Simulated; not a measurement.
## Run report: Si, single-point calculation

System: Si (I4/mmm, 4 atoms in the cell).
Method: DFT PBE, scalar-relativistic, plane waves, PAW, PAW set soft_1, no spin polarisation.

The structure derives from a Materials Project entry. Figures and captions count atoms from 1; the log counts them from 0 in places.

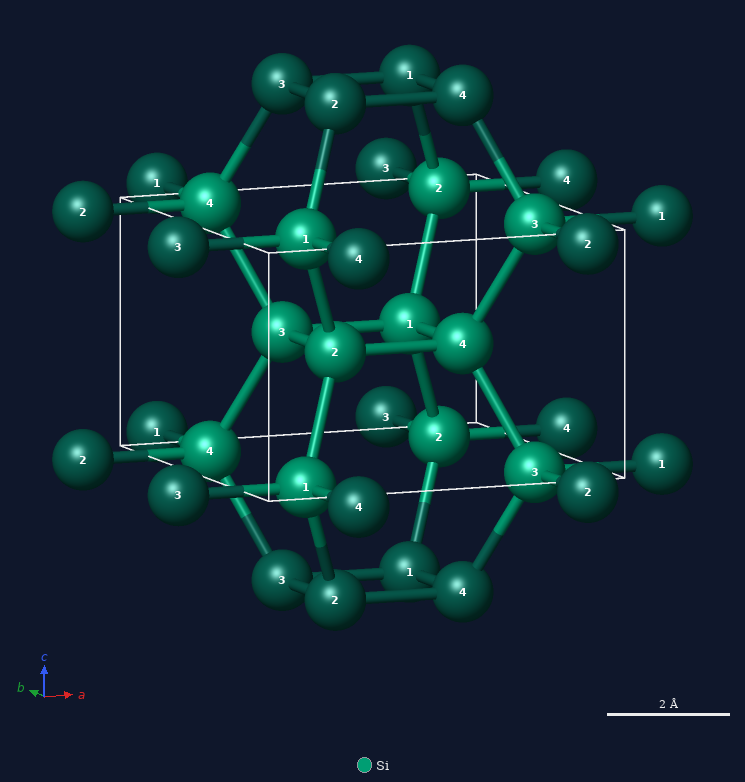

Figure 1. The structure (ball-and-stick view of the cell 2 times as large as that of the calculation, set on its symmetry axes, seen slightly off an axis; neighbours outside the cell are drawn fainter; atoms are numbered from 1 in the order of the input). Near neighbours in the crystal (not all of them lie inside the picture): Si has 4 Si at 2.28 to 2.44 Å.

Input
```yaml
crystal:
  lattice:
    - [-3.1850423937, 3.1850423937, 2.0731440941]
    - [3.1850423937, -3.1850423937, 2.0731440941]
    - [3.1850423937, 3.1850423937, -2.0731440941]
  atoms:
    - { symbol: Si, position: [0.1786105079, 0.1786105079, 0.3572210158] }
    - { symbol: Si, position: [0.8213894921, 0.8213894921, 0.6427789842] }
    - { symbol: Si, position: [0.1786105079, 0.8213894921, 0.0] }
    - { symbol: Si, position: [0.8213894921, 0.1786105079, 0.0] }
basis:
  ecutwfc: 420
kpoints:
  mp_grid: { grid: [12, 12, 12] }
hamiltonian:
  xc: pbe
  pseudopotentials: { kind: paw, paw: { folder: soft_1 } }
scf:
  occupations: { method: gaussian, width: 0.05 }
output:
  forces: true
  stress: true
  eigenvalues: true
  write_density: true
  write_potential: true
  elf: true
  volumetric_format: npy
```

Launched with:
```bash
dft run input.yaml --threads 1 --pin off --max-ram 2048MiB --backend cpu --events-out ev --progress --plain --runs-dir out
```

The program's output
```
Engine: dft, x86_64-unknown-linux-gnu
Pseudopotentials: kind: paw
Pseudopotential: Si, paw, valence charge 4, recommended cutoff 420 eV (normal), [file]
Functional definition: PBE
  parameter kappa = 0.804
  parameter beta = 0.06672455060314922
  exchange = pbe_x(kappa = kappa, mu = beta*pi^2/3)
  correlation = pbe_c(beta = beta)
Crystal: 4 atoms, lattice volume = 84.124 Å³
Basis set: ecut = 420 eV, 1647 PW (Γ), exchange–correlation on 72×72×72 points (8 copies of the dense FFT grid, shifted against one another)
Bands: 12, of which v1, the nominal top of the filled ones, is band 8 counted from 1 (7 counted from 0)
Symmetry: 16 space group operations
Space group: I4/mmm (ITA 139), of the structure as read, at distance tolerance 4.4e-5 Å
k-points: 163 of 1728
Non-local potential: Si, projectors of the file, l = 0: 2, l = 1: 2, l = 2: 1
PAW form: soft (Blöchl's): semilocal exchange-correlation on the pseudo side does not see the compensation charge
PAW one-centre angular grid: Si, 110 points (default); XC on 64 Gauss nodes
Initial density: superposition of atomic densities (chi_scale 0.1, normalization cell)
Initial wavefunctions: pseudopotential atomic-orbital guess
Functional: x = pbe(κ = 0.804, μ = 0.2195149727645171), c = pbe(β = 0.06672455060314922)
SCF iter   1: F=—  HF=-2542.940232 eV  |F-HF|=—  |Δ(HF+E_count)|=         —  Δρ=4.70e-2  dr2=2.10e0  ethr=3.10e-3  ⟨swp⟩=7.5  Hψ=16173  notcnv=0
preconditioner: auto → Kerker (q_TF=auto, 2.069 Å⁻¹)  [metal: Δε(μ)=0.030 eV  Ē_g=7.917 eV  σ=0.050 eV  W_gap=0.32  n_scr=16 (ndim 8)  ℏωp=16.2 eV  f_vac=0.000  D(μ)=0.17/eV (n_scr^D=0)]
SCF iter   2: F=—  HF=-2542.582210 eV  |F-HF|=—  |Δ(HF+E_count)|=   3.58e-1  Δρ=2.81e-2  dr2=8.12e-1  ethr=3.10e-3  ⟨swp⟩=1.9  Hψ=3574  notcnv=0
SCF iter   3: F=—  HF=-2542.374655 eV  |F-HF|=—  |Δ(HF+E_count)|=   2.08e-1  Δρ=3.94e-3  dr2=1.89e-2  ethr=3.10e-3  ⟨swp⟩=2.9  Hψ=3841  notcnv=0
SCF iter   4: F=—  HF=-2542.384348 eV  |F-HF|=—  |Δ(HF+E_count)|=   9.69e-3  Δρ=1.07e-3  dr2=2.31e-3  ethr=1.18e-4  ⟨swp⟩=2.3  Hψ=3973  notcnv=0  defer=1
SCF iter   5: F=—  HF=-2542.385104 eV  |F-HF|=—  |Δ(HF+E_count)|=   7.57e-4  Δρ=2.98e-4  dr2=9.24e-5  ethr=1.45e-5  ⟨swp⟩=2.8  Hψ=3261  notcnv=0  defer=1
SCF iter   6: F=—  HF=-2542.385249 eV  |F-HF|=—  |Δ(HF+E_count)|=   1.44e-4  Δρ=4.27e-5  dr2=2.00e-6  ethr=5.78e-7  ⟨swp⟩=2.0  Hψ=3257  notcnv=0  defer=1
SCF iter   7: F=—  HF=-2542.385252 eV  |F-HF|=—  |Δ(HF+E_count)|=   3.73e-6  Δρ=1.06e-5  dr2=1.99e-7  ethr=1.25e-8  ⟨swp⟩=2.0  Hψ=3191  notcnv=0  defer=1
SCF iter   8: F=-2542.385253 eV  HF=-2542.385253 eV  |F-HF|=2.18e-8  |Δ(HF+E_count)|=   1.30e-7  Δρ=3.07e-6  dr2=1.76e-8  ethr=6.25e-10  ⟨swp⟩=11.1  Hψ=16440  notcnv=0
SCF 1 converged in 8 iterations: F = -2542.385253 eV  dr2 = 1.76e-8
  greatest PAW one-centre occupation: 0.632 electrons in one spin orbital (limit 2), on the Si atom at site 1 (counted from 0), in its partial waves of l = 0
```

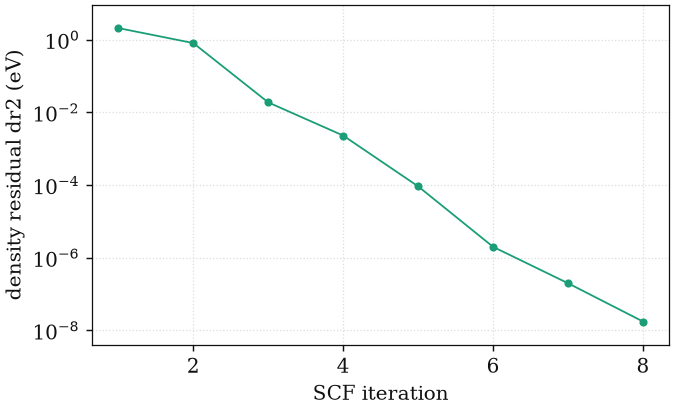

Figure 2. Convergence of the self-consistent field: density residual dr2 against the SCF iteration. The residual falls at every step.

```
SCF converged after 8 iterations
Free energy (F): -2542.385253 eV
Harris-Foulkes:  -2542.385253 eV  (|F-HF|=2.18e-8)
Internal energy: -2542.384699 eV  (E = F + TS)
E sigma→0 (E₀):  -2542.384976 eV
Entropy (-TS):   -0.000554 eV (-0.138 meV/atom)
Fermi energy:    5.785416 eV
--- Per-component energies (eV) ---
  E_band       = 11.150230
  E_kinetic    = 162.826142
  E_local      = -126.360677  (includes V_loc(G=0)·N_el)
  E_nonlocal   = 91.637194
  E_hartree    = 39.995006
  E_xc         = -225.664870
  E_vxc        = -190.685626  (∫ρ·V_xc dr)
  E_paw        = -2046.186216  (= ΣΔE_a)
  E_vpaw       = -6.256745  (= ΣTr[D̂ρ^β])
  E_aug_tail   = 0.000151  (compensation charges beyond the density's cutoff)
  E_ewald      = -438.631428
  E_smearing   = -0.000554  (= −TS)
  E_closure    = -0.000000  (closes the sum)
  Σ components = -2542.385253   (vs F -2542.385253, Δ=0.00e0)
--- Forces (eV/Å), atoms counted from 1 ---
  atom   1  Si     1.15631943     1.15631943     0.00000000
  atom   2  Si    -1.15631943    -1.15631943     0.00000000
  atom   3  Si    -1.15631943     1.15631943     0.00000000
  atom   4  Si     1.15631943    -1.15631943     0.00000000
  max |Σ_I F_I| component: 2.22e-16 eV/Å
--- Stress (GPa, compression-positive) ---
       10.044764       0.000000       0.000000
        0.000000      10.044764      -0.000000
        0.000000      -0.000000     -10.319441
  P = ⅓ Tr σ = 3.2567 GPa (32.567 kbar)
--- Band table (eV; the first three rows and the last of 163) ---
  k-point 0: bands = ["-6.2771", "-1.0080", "0.2906", "0.2906", "1.9932", "4.0334", "4.0334", "5.0171", "6.3980", "7.1050", "7.1050", "8.8273"]
  k-point 1: bands = ["-6.2359", "-1.3120", "0.3182", "0.3972", "2.2508", "3.9550", "4.0177", "4.8461", "6.5633", "6.9942", "7.2088", "8.5598"]
  k-point 2: bands = ["-6.1140", "-1.9305", "0.3982", "0.5454", "2.8835", "3.7744", "3.9760", "4.4562", "6.7536", "7.0040", "7.3431", "8.1852"]
  k-point 162: bands = ["-3.7516", "-3.5588", "-3.5588", "0.8806", "2.1711", "5.2019", "5.6857", "6.0545", "6.0545", "8.4495", "9.8606", "9.8606"]
```

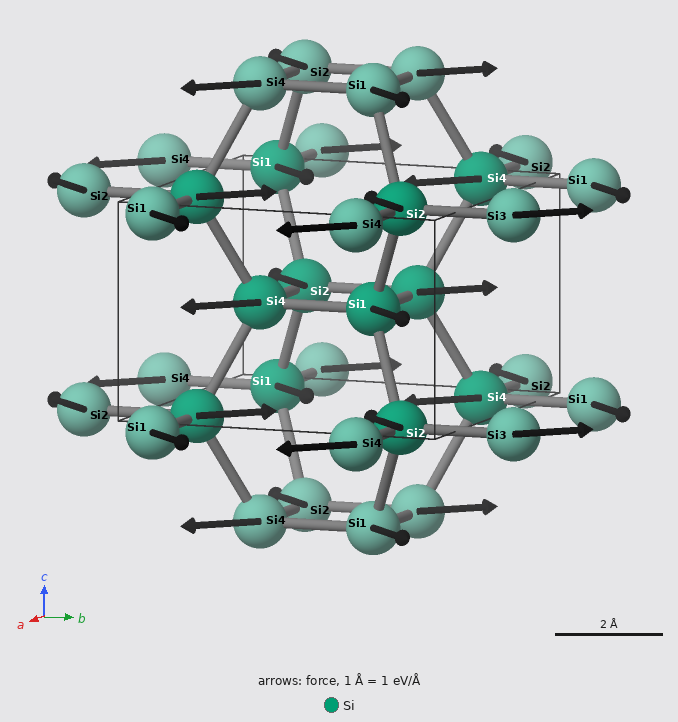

Figure 3. Forces on the atoms as black arrows (ball-and-stick view of the cell 2 times as large as that of the calculation, set on its symmetry axes, seen slightly off an axis; neighbours outside the cell are drawn fainter; atoms are numbered from 1 in the order of the input). The largest act on all 4 Si atoms (1.64 eV/Å). The geometry is not a stationary point of this energy.

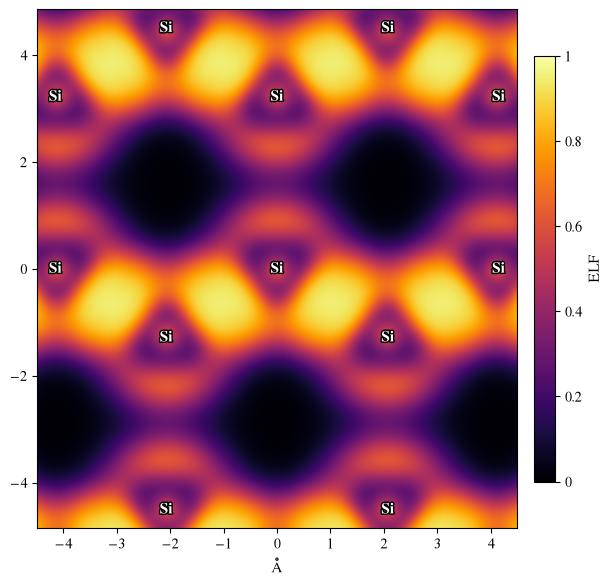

Figure 4. Electron localisation function on the (110) plane of the conventional cell. The section cuts through Si sites. The fields are those of the smooth PAW valence density.

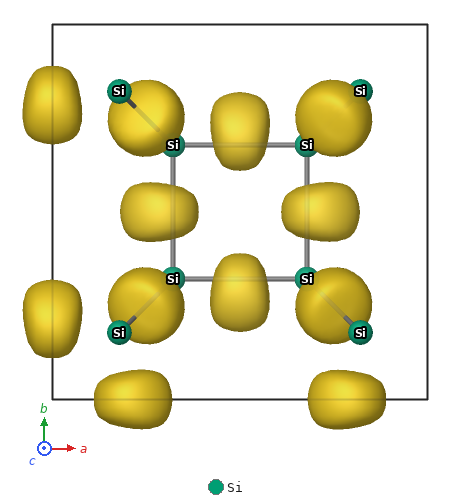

Figure 5. Isosurface of the ELF at 0.8 (yellow), seen along the c axis. Only the valence region is drawn (cores and ρ < 0.01 e/Å³ removed). Sticks mark near contacts. The outline is the cell set on symmetry axes. Si–Si (2.44 Å): the ELF peaks at about 0.95 between the atoms, which marks a shared electron pair.

Key numbers

| quantity | value |
| --- | --- |
| outcome | converged |
| space group (tolerance 0.01 Å) | I4/mmm (139) |
| electrons treated | 16 |
| free energy | −2542.3853 eV |
| Fermi energy | 5.785 eV |
| gap on the k-point mesh | none (metallic) |
| pressure | 3.26 GPa |
| largest force (length of the vector) | 1.635 eV/Å |
| hardware | 1 thread of AMD EPYC (Zen 3), 32 GiB of memory available, shared host |
| wall time | 11 s |
| peak memory | 0.47 GiB |
